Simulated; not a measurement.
## Sc2Si2O7 (C2/m):V_O (site 1), thermodynamic levels from a 88-atom cell

Wanted: the transition levels of a vacancy in Sc2Si2O7 (C2/m), from a cell of 88 host atoms with 1 O taken out.

Calculated with an electronic-structure code; place-levels on PBEsol runs: charge-transition levels and formation energies with image-charge correction and potential alignment at the atomic sites.

**1. The structure**

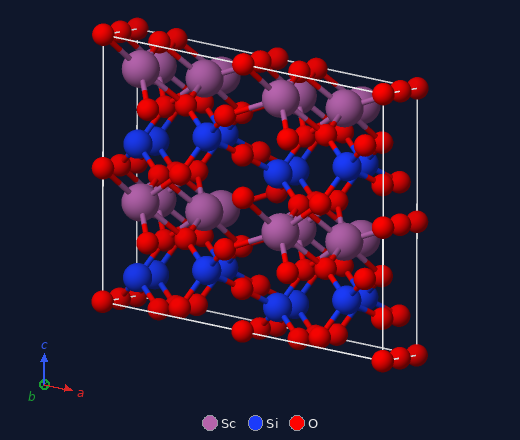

The starting structure, seen slightly off an axis (scandium purple, silicon blue, oxygen red). Bonds to atoms that aren't drawn are left out. Some periodic images of atoms are drawn too.

The cell holds 87 atoms: 16 Sc, 16 Si and 55 O. Cell: a = 10.679 Å, b = 10.679 Å, c = 9.390 Å, α = 97.6°, β = 97.6°, γ = 105.3°. It derives from Sc2Si2O7 (space group C2/m). Nearest the centre at fractional (0.539, 0.698, 0.606): Si80 at 1.64 Å, Sc35 at 2.07 Å, Sc78 at 2.17 Å, O27 at 2.56 Å, O85 at 2.63 Å, O86 at 2.69 Å, O83 at 2.70 Å, O87 at 2.74 Å.

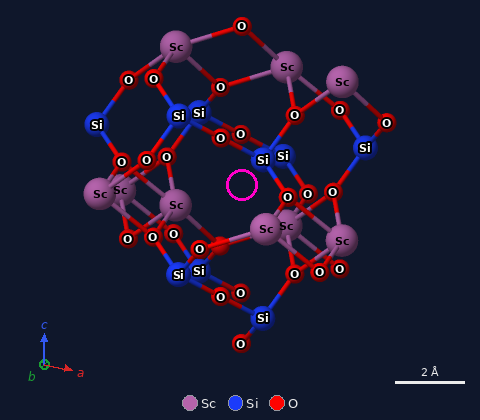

The atoms within 5 Å of the centre. A ring marks the centre wherever it is empty.

Coordinates:

```xyz
87
Lattice="6.4794 -8.4892 -0.0015 6.4794 8.4892 -0.0015 -2.0569 0.0000 9.1623" Properties=species:S:1:pos:R:3 pbc="T T T"
Sc    3.2397    1.6168   -0.0007
Sc    3.2397   -1.6168   -0.0007
Si    1.0461    0.0000    1.8655
Si    4.4048    0.0000    2.7142
O     4.1369   -1.3483    3.6095
O     1.3140   -1.3483    0.9702
O     1.3140    1.3483    0.9702
O     4.1369    1.3483    3.6095
O    -0.5142    0.0000    2.2906
O     3.6212    0.0000    1.2753
O     1.8298    0.0000    3.3044
Sc    2.2112    1.6168    4.5804
Sc    2.2112   -1.6168    4.5804
Si    0.0176    0.0000    6.4466
Si    3.3764    0.0000    7.2953
O     3.1085   -1.3483    8.1906
O     0.2855   -1.3483    5.5514
O     0.2855    1.3483    5.5514
O     3.1085    1.3483    8.1906
O    -1.5427    0.0000    6.8717
O     2.5927    0.0000    5.8564
O     0.8013    0.0000    7.8855
Sc    6.4794    5.8614   -0.0015
Sc    6.4794    2.6279   -0.0015
Si    4.2858    4.2446    1.8647
Si    7.6445    4.2446    2.7135
O     7.3766    2.8964    3.6087
O     4.5537    2.8964    0.9695
O     4.5537    5.5929    0.9695
O     7.3766    5.5929    3.6087
O     2.7255    4.2446    2.2898
O     6.8609    4.2446    1.2745
O     5.0695    4.2446    3.3036
Sc    5.4509    5.8614    4.5797
Sc    5.4509    2.6279    4.5797
Si    3.2573    4.2446    6.4459
Si    6.6161    4.2446    7.2946
O     6.3482    2.8964    8.1899
O     3.5252    2.8964    5.5506
O     3.5252    5.5929    5.5506
O     6.3482    5.5929    8.1899
O     1.6970    4.2446    6.8710
O     5.8324    4.2446    5.8557
O     4.0410    4.2446    7.8848
Sc    6.4794   -2.6279   -0.0015
Sc    6.4794   -5.8614   -0.0015
Si    4.2858   -4.2446    1.8647
Si    7.6445   -4.2446    2.7135
O     7.3766   -5.5929    3.6087
O     4.5537   -5.5929    0.9695
O     4.5537   -2.8964    0.9695
O     7.3766   -2.8964    3.6087
O     2.7255   -4.2446    2.2898
O     6.8609   -4.2446    1.2745
O     5.0695   -4.2446    3.3036
Sc    5.4509   -2.6279    4.5797
Sc    5.4509   -5.8614    4.5797
Si    3.2573   -4.2446    6.4459
Si    6.6161   -4.2446    7.2946
O     6.3482   -5.5929    8.1899
O     3.5252   -5.5929    5.5506
O     3.5252   -2.8964    5.5506
O     6.3482   -2.8964    8.1899
O     1.6970   -4.2446    6.8710
O     5.8324   -4.2446    5.8557
O     4.0410   -4.2446    7.8848
Sc    9.7191    1.6168   -0.0022
Sc    9.7191   -1.6168   -0.0022
Si    7.5255    0.0000    1.8640
Si   10.8842    0.0000    2.7127
O    10.6164   -1.3483    3.6080
O     7.7934   -1.3483    0.9687
O     7.7934    1.3483    0.9687
O    10.6164    1.3483    3.6080
O     5.9652    0.0000    2.2891
O    10.1006    0.0000    1.2738
O     8.3092    0.0000    3.3029
Sc    8.6906    1.6168    4.5789
Sc    8.6906   -1.6168    4.5789
Si    6.4970    0.0000    6.4451
Si    9.8558    0.0000    7.2939
O     9.5879   -1.3483    8.1891
O     6.7649   -1.3483    5.5499
O     9.5879    1.3483    8.1891
O     4.9367    0.0000    6.8702
O     9.0721    0.0000    5.8550
O     7.2807    0.0000    7.8841
```

The host's dielectric constants go in as inputs: principal values (3.42, 3.63, 3.74) for the electrons alone, principal values (9.15, 10.01, 12.25) with the ions, computed on the host (DFPT, PBEsol).

The cell's shortest repeat is 9.4 Å.

**2. What was run first**

A transition level is the Fermi level at which two charge states cost the same, so each charge needs its own total energy, at its own relaxed structure.

Each atom starts 0.03 Å or so off its site in a random direction. Forces are taken at the zone centre alone. The cell holds 1 electron more than the neutral one, with a uniform background that keeps it neutral on the whole. The electron count is odd, so at least one spin is unpaired; this run locks the moment at 1 μB.

One of the inputs; charge, spin and start change from state to state.

File qm1_M1.relax/input.yaml:

```yaml
crystal:
  lattice:
    - [3.23970323, -4.24461095, -0.00073811]
    - [3.23970323, 4.24461095, -0.00073811]
    - [-1.02847496, 0.0, 4.58114321]
  atoms:
    - { symbol: Sc, position: [0.30955155, 0.69044845, 0.0] }
    - { symbol: Sc, position: [0.69044845, 0.30955155, 0.0] }
    - { symbol: Si, position: [0.22609823, 0.22609823, 0.40727972] }
    - { symbol: Si, position: [0.77390177, 0.77390177, 0.59272028] }
    - { symbol: O, position: [0.92239683, 0.60475754, 0.78813992] }
    - { symbol: O, position: [0.39524246, 0.07760317, 0.21186008] }
    - { symbol: O, position: [0.07760317, 0.39524246, 0.21186008] }
    - { symbol: O, position: [0.60475754, 0.92239683, 0.78813992] }
    - { symbol: O, position: [0.0, 0.0, 0.5] }
    - { symbol: O, position: [0.60309076, 0.60309076, 0.27857104] }
    - { symbol: O, position: [0.39690924, 0.39690924, 0.72142896] }
  supercell: [2, 2, 2]
  defects: [{ vacancy: 83 }]
total_charge: -1
basis:
  ecutwfc: 420
  xc_grid: 2
hamiltonian:
  xc: pbesol
kpoints:
  mp_grid: { grid: [1, 1, 1] }
magnetization:
  spin_polarized: true
  initial_magnetization: 1
  spin_locking: { lock_magnetization: hard }
scf:
  occupations: { method: fixed }
  max_iter: 100
output:
  forces: true
  charged_corrections:
    epsilon: [[3.73, 0.0, 0.05], [0.0, 3.63, 0.0], [0.05, 0.0, 3.43]]
    static_epsilon: [[12.14, 0.0, -0.56], [0.0, 10.01, 0.0], [-0.56, 0.0, 9.26]]
relax:
  f_tol: 0.02
  max_steps: 80
  random_displacement: { amplitude: 0.03, seed: 1103 }
checkpoint:
  write: "../qm1_M1.relax.run"
  compress: false
  write_wavefunctions: true
  write_every: 100000
```

Started as:

```console
$ dft run input.yaml --threads 4 --pin off --max-ram 6594MiB --backend cpu --events-out ev --progress --plain --runs-dir out
```

The run of this state that the levels use, under PBEsol:

File qm1_M1.point/input.yaml:

```yaml
crystal:
  checkpoint: "../qm1_M1.relax.run"
  host: checkpoint
total_charge: -1
basis:
  ecutwfc: 420
  xc_grid: 2
hamiltonian:
  xc: pbesol
kpoints:
  mp_grid: { grid: [1, 1, 1] }
magnetization:
  spin_polarized: true
  initial_magnetization: 1
  spin_locking: { lock_magnetization: hard }
scf:
  occupations: { method: fermi_dirac, width: 0.01 }
  max_iter: 100
output:
  forces: true
  eigenvalues: true
  charged_corrections:
    epsilon: [[3.73, 0.0, 0.05], [0.0, 3.63, 0.0], [0.05, 0.0, 3.43]]
    static_epsilon: [[12.14, 0.0, -0.56], [0.0, 10.01, 0.0], [-0.56, 0.0, 9.26]]
    defect_position: [0.53924, 0.696638, 0.606704]
  eigenstates: { localisation: true }
  populations: true
  efg: {}
checkpoint:
  read: "../qm1_M1.relax.run"
  write: "../qm1_M1.point.run"
  compress: false
  write_wavefunctions: false
  write_every: 100000
```

Relaxations under PBEsol at the zone centre alone; times on 4 threads of Arm Neoverse V2, shared host:

| charge | moment (μB) | occupations | outcome | steps | largest displacement against the far atoms (Å) | time |
| --- | --- | --- | --- | --- | --- | --- |
| −1 | 1 | fixed | converged | 7 | 0.24 | 2.2 min |
| 0 | 0 | fixed | converged | 7 | 0.24 | 55 s |
| +1 | 1 | fixed | converged | 6 | 0.25 | 93 s |
| +2 | 0 | fixed | not converged | - | - | 48 s |
| +2 | 0 | fermi-dirac | converged | 11 | 1.20 | 96 s |

Single points under PBEsol at the zone centre alone; times on 4 threads of Arm Neoverse V2, shared host:

```
charge  moment (μB)  occupations    outcome   time
    −1            1  fermi-dirac  converged   26 s
     0            0  fermi-dirac  converged   12 s
    +1            1  fermi-dirac  converged   27 s
    +2            0  fermi-dirac  converged  8.9 s
```

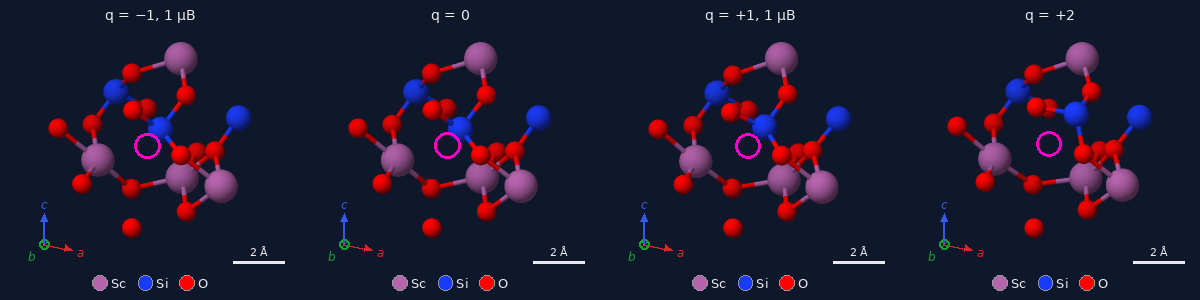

The structures near the centre after relaxation with PBEsol, by charge. A ring marks the centre wherever it is empty. Bonds to atoms that aren't drawn are left out.

Distances (Å) from the ideal centre to the nearest atoms after relaxation with PBEsol:

```
charge  moment (μB)       1.       2.       3.      4.      5.      6.
    −1            1  Si 1.40  Sc 2.09  Sc 2.28  O 2.46  O 2.62  O 2.63
     0            0  Si 1.40  Sc 2.10  Sc 2.27  O 2.45  O 2.60  O 2.62
    +1            1  Si 1.66  Sc 2.22  Sc 2.39  O 2.41  O 2.50  O 2.55
    +2            0  Sc 2.29   O 2.34  Sc 2.43  O 2.57  O 2.76  O 2.78
```

**3. Levels against the band edges, PBEsol**

A charged cell interacts with its images and the background, and its potential has another zero than the host's. place-levels removes the first by a point-charge model, screened by the static dielectric constant since the ions have relaxed around the charge, and the second by comparing potentials at atoms far from the defect.

The host is a run of the defect-free crystal in the same cutoffs, grids and k-points, so that basis and sampling errors cancel in part in the differences. The host is run in a cell of 11 atoms on a matching mesh. Its band edges are searched through the zone by a band path, so the gap is smaller than, or equal to, that on the mesh. Chemical potentials are energies per atom of O (O2 molecule), run with the same functional and cutoff.

File levels.point.yaml:

```yaml
host:
  run: host.point.run
states: [qm1_M1.point.run, q0.point.run, qp1_M1.point.run, qp2.point.run]
geometry_from:
  qm1_M1.point.run: qm1_M1.relax.run
  q0.point.run: q0.relax.run
  qp1_M1.point.run: qp1_M1.relax.run
  qp2.point.run: qp2.relax_smeared.run
  host.point.run: host.relax.run
chemical_potentials:
  O:
    energy: -558.282649
    dataset: "<sha256 of the dataset>"
```

Started as:

```console
$ dft place-levels levels.point.yaml -- --threads 4 --pin off --max-ram 6594MiB
```

Numbers of over 12 decimals in the logs are rounded to 6 here.

The log of the run:

```text
[... repeated set-up lines and file paths are left out, and long positions are rounded to six places ...]
(+2/+1) 3.313 eV above the valence edge, 1.109 eV under the conduction edge; not on the lower envelope
(+1/0) 2.013 eV above the valence edge, 2.409 eV under the conduction edge; not on the lower envelope
(0/-1) 4.422 eV above the valence edge (+4.500 eV without the band-filling correction), 0.000 eV under the conduction edge
(+2/0) 2.663 eV above the valence edge, 1.759 eV under the conduction edge: charges between them are lowest nowhere
formation energy of charge +2: +0.655 eV with the Fermi level at the valence edge
formation energy of charge +1: +3.968 eV with the Fermi level at the valence edge
formation energy of charge 0: +5.981 eV with the Fermi level at the valence edge
formation energy of charge -1: +10.403 eV with the Fermi level at the valence edge
  edges by pbesol, gap 4.422 eV; the host is sampled to repeats of 9.39 Å
  the defect's cells are sampled to repeats of 9.39 Å, like sampling
  charge +2: -74728.5737 eV with its correction of +0.366 eV, at epsilon [[12.14, 0, -0.56], [0, 10.01, 0], [-0.56, 0, 9.26]], aligned at sites: -0.2115 eV, mean over 51 atomic sites at or beyond 4.70 Å from the host's site at [0.5388, 0.6976, 0.6059] by the [...]
  charge +1: -74719.1210 eV with its correction of +0.092 eV, at epsilon [[12.14, 0, -0.56], [0, 10.01, 0], [-0.56, 0, 9.26]], aligned at sites: -0.1057 eV, mean over 51 atomic sites at or beyond 4.70 Å from the host's site at [0.5388, 0.6976, 0.6059] by the [...]
  charge 0: +0.000 eV for its dipole among its images, +0.000 omitted
  charge -1: -74700.3283 eV with its correction of +0.185 eV, at epsilon [[12.14, 0, -0.56], [0, 10.01, 0], [-0.56, 0, 9.26]], aligned at sites: +0.0120 eV, mean over 51 atomic sites at or beyond 4.70 Å from the host's site at [0.5388, 0.6976, 0.6059] by the [...]
  of states[3] (qp2.point.run): how wide its charge is, is not read beside other atoms or cores, and a band state would take no correction. [...]
  of states[2] (qp1_M1.point.run): how wide its charge is, is not read beside other atoms or cores, and a band state would take no correction. [...]
  of states[1] (q0.point.run): its only k-point is the zone centre, where a defect's energies can be off by tenths of an eV or more: see "From the zone centre to a mesh" in the quickstart; [...]
  of states[0] (qm1_M1.point.run): how wide its charge is, is not read beside other atoms or cores, and a band state would take no correction. [...]
```

Wall time 0.24 s (4 threads of Arm Neoverse V2, shared host).

Under PBEsol the gap is 4.42 eV, (+2/+1) 3.31, (+1/0) 2.01, (0/−1) 4.42 (with band filling) eV; the steps are inverted, so the lowest state changes at (+2/0) 2.66 eV.

Levels between the charges placed, in eV above the valence top:

```csv
,gap (eV),(+2/+1),(+1/0),(0/−1)
PBEsol,4.42,3.31,2.01,4.42
```

Corrections by state:

| charge | moment (μB) | image terms and alignment (eV) | band filling (eV) | ε used | over the lowest of its charge, as the program ranks them, band filling apart (eV) |
| --- | --- | --- | --- | --- | --- |
| +2 | 0.0 | 0.366 | - | principal values (9.15, 10.01, 12.25) | 0.000 |
| +1 | 1.0 | 0.092 | - | principal values (9.15, 10.01, 12.25) | 0.000 |
| 0 | 0.0 | 0.000 | - | - | 0.000 |
| −1 | 1.0 | 0.185 | -0.077 | principal values (9.15, 10.01, 12.25) | 0.000 |

From the program's caveats on the states, each cut to its opening words:

- charge +2, +1 (1 μB), −1 (1 μB): how wide its charge is, is not read beside other atoms or cores, and a band state would take no correction
- charge +2, +1 (1 μB), 0, −1 (1 μB): its only k-point is the zone centre, where a defect's energies can be off by tenths of an eV or more
- charge +2: the far atoms show a dipole or second moment of the defect's charge, for which the correction takes or leaves out 0.201 eV: further moments aren't read, and [...]
- charge +2: its displacements don't fall off away from the defect: farther atoms stand 0.089 Å off the host's places
- charge +1 (1 μB): its displacements don't fall off away from the defect: farther atoms stand 0.038 Å off the host's places
- charge +1 (1 μB), −1 (1 μB): flagged: stability check not made
- charge 0: its displacements don't fall off away from the defect: farther atoms stand 0.015 Å off the host's places
- charge −1 (1 μB): a band-filling correction moves a carrier to the host's band edge, which changes its energy by -0.077 eV
- charge −1 (1 μB): its displacements don't fall off away from the defect: farther atoms stand 0.016 Å off the host's places

Chemical potentials of the elements' reference phases, run alike. Formation energies (elemental references), with the Fermi level at the valence top and at the conduction bottom (gap 4.42 eV):

```csv
charge,at valence top (eV),at conduction bottom (eV),correction included (eV)
+2,0.66,9.50,0.37
+1,3.97,8.39,0.09
0,5.98,5.98,0.00
−1,10.40,5.98,0.11
```

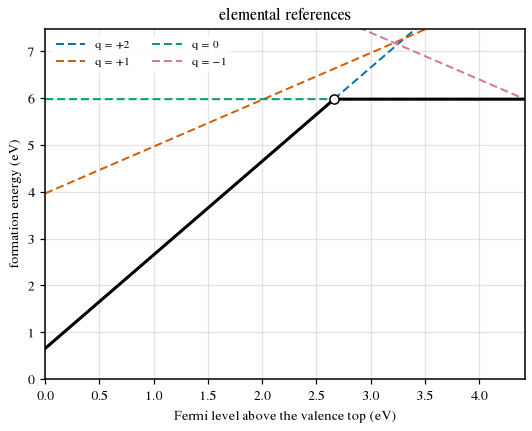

Formation energy against Fermi level; the thick line follows the lowest charge state and circles mark the transition levels.

**4. place-levels, r2SCAN**

r2SCAN on the same structure is run to see how far the result rests on the functional, though not on the errors that semilocal functionals share.

qm1_M1.r2scan/input.yaml, as its differences from qm1_M1.point/input.yaml of step 2:

```diff
@@ -5,6 +5,6 @@
 basis:
-  ecutwfc: 420
+  ecutwfc: 500
   xc_grid: 2
 hamiltonian:
-  xc: pbesol
+  xc: r2scan
 kpoints:
@@ -29,4 +29,3 @@
 checkpoint:
-  read: "../qm1_M1.relax.run"
-  write: "../qm1_M1.point.run"
+  write: "../qm1_M1.r2scan.run"
   compress: false
```

Run time: 99 s. Hardware: 4 threads; peak memory 3.1 GiB.

File levels.r2scan.yaml:

```yaml
host:
  run: host.r2scan.run
states: [qm1_M1.r2scan.run, q0.r2scan.run, qp1_M1.r2scan.run, qp2.r2scan.run]
geometry_from:
  qm1_M1.r2scan.run: qm1_M1.relax.run
  q0.r2scan.run: q0.relax.run
  qp1_M1.r2scan.run: qp1_M1.relax.run
  qp2.r2scan.run: qp2.relax_smeared.run
  host.r2scan.run: host.relax.run
chemical_potentials:
  O:
    energy: -565.983079
    dataset: "<sha256 of the dataset>"
```

Started as:

```console
$ dft place-levels levels.r2scan.yaml -- --threads 4 --pin off --max-ram 6594MiB
```

The log of the run:

```text
[...]
formation energy of charge +2: +0.462 eV with the Fermi level at the valence edge
formation energy of charge +1: +3.963 eV with the Fermi level at the valence edge
formation energy of charge 0: +6.395 eV with the Fermi level at the valence edge
formation energy of charge -1: +11.406 eV with the Fermi level at the valence edge
  edges by r2scan, gap 5.012 eV; the host is sampled to repeats of 9.39 Å
[... the lines on each state left out ...]
```

Elapsed: 0.26 s, on 4 threads.

Under r2SCAN the gap is 5.01 eV, (+2/+1) 3.50, (+1/0) 2.43, (0/−1) 5.01 (with band filling) eV; the steps are inverted, so the lowest state changes at (+2/0) 2.97 eV; the stage before (PBEsol) gave a gap of 4.42 eV and levels within 0.59 eV of these.

**5. Another choice**

The levels are placed again with one choice changed, to see how much they rest on it.

levels.try0.yaml is levels.point.yaml with these lines changed:

```diff
+epsilon:
+  - [3.73, 0.0, 0.05]
+  - [0.0, 3.63, 0.0]
+  - [0.05, 0.0, 3.43]
+static_epsilon:
+  - [3.73, 0.0, 0.05]
+  - [0.0, 3.63, 0.0]
+  - [0.05, 0.0, 3.43]
```

Started as:

```console
$ dft place-levels levels.try0.yaml -- --threads 4 --pin off --max-ram 6594MiB
```

The log of the run:

```text
[...]
formation energy of charge +2: +1.657 eV with the Fermi level at the valence edge
formation energy of charge +1: +4.218 eV with the Fermi level at the valence edge
formation energy of charge 0: +5.981 eV with the Fermi level at the valence edge
formation energy of charge -1: +10.403 eV with the Fermi level at the valence edge
  edges by pbesol, gap 4.422 eV; the host is sampled to repeats of 9.39 Å
[... the lines on each state left out ...]
```

Elapsed: 0.23 s, on 4 threads of Arm Neoverse V2, shared host.

The change: the electronic dielectric constant for relaxed ions.

Levels in eV above the valence top; the changed ones are not the defect's:

|  | gap (eV) | (+2/+1) | (+1/0) | (0/−1) |
| --- | --- | --- | --- | --- |
| changed | 4.42 | 2.56 | 1.76 | 4.42 |
| as set up | 4.42 | 3.31 | 2.01 | 4.42 |

The largest shift is 0.75 eV, band-filling terms included.

**6. Side by side**

Levels between neighbouring charges, in eV above each run's own valence top:

```
                                                gap (eV)  (+2/+1)  (+1/0)  (0/−1)  CPU time a state at this stage (restarts are quicker than cold starts)
                     PBEsol, zone centre alone      4.42     3.31    2.01    4.42                                                                    70 s
r2SCAN on PBEsol structures, zone centre alone      5.01     3.50    2.43    5.01                                                                 3.8 min
```

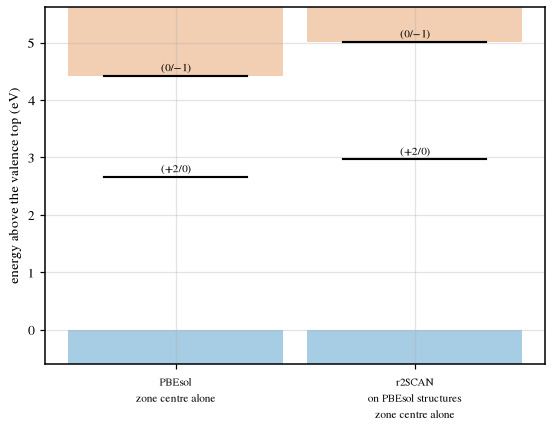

Levels between stable charges at each rung, each against its own band edges (shaded).

**7. Outcome**

- gap of the host: 4.42 eV (PBEsol)
- level (plus 2/plus 1): 3.31 eV above the valence top, not a change between lowest states
- level (plus 1/0): 2.01 eV above the valence top, not a change between lowest states
- level (0/minus 1): 4.42 eV above the valence top, at the conduction bottom (4.50 eV above the valence top without the band-filling term)
- level (plus 2/0): 2.66 eV above the valence top
- lowest of the charges placed, just above the valence top (0.02 eV): +2
- lowest of the charges placed, just below the conduction bottom (0.02 eV): 0
- lowest formation energy at mid-gap of the charges run, elemental references: 5.08 eV

Of the charges placed (−1, 0, +1 and +2), the lowest changes at 2.66 eV (+2/0) above the valence top, in a gap of 4.42 eV. (+2/0) passes over charge +1, which lies 0.65 eV above the two there; a lower structure or spin state of it, if missed, would change that. Charges above +2 were not placed, so these runs say nothing of levels that involve them. States placed: +2 at 0 μB; +1 at 1 μB; 0 at 0 μB; −1 at 1 μB. Other spin states or structures, where not listed, weren't placed. The program finds carriers beyond a band edge of the host and adds a band-filling term at charge −1 (-0.08 eV); steps to such a charge show no bound level, and a defect level inside a band would be read the same way. Limits: sampling at the zone centre alone can move energies of charged and open-shell states by tenths of an eV or more in cells of this size; PBEsol makes the gap too small and tends to spread out bound carriers; where a gas molecule sets a chemical potential or the host's formation energy, its binding is uncorrected.

[Logs are printed without paths, hosts, clocks, repeated set-up lines and the standing remarks that a program may print on its own settings, such as how far it seeks lower states.]

[Hosts, paths, dates, database ids (printed as entryN), source tags and the programs' standing remarks are cut or masked in the printed files.]

[Where a table of states has a column of steps, it counts the stored structures, which are thinned; the runs took as many ionic steps or more.]

[A defect's name tells the site on which it was built; relaxed atoms can leave that site.]

[For some hosts the program warned that the k-mesh of the response run may be too coarse for force constants and the static dielectric constant; such warnings are not shown here.]
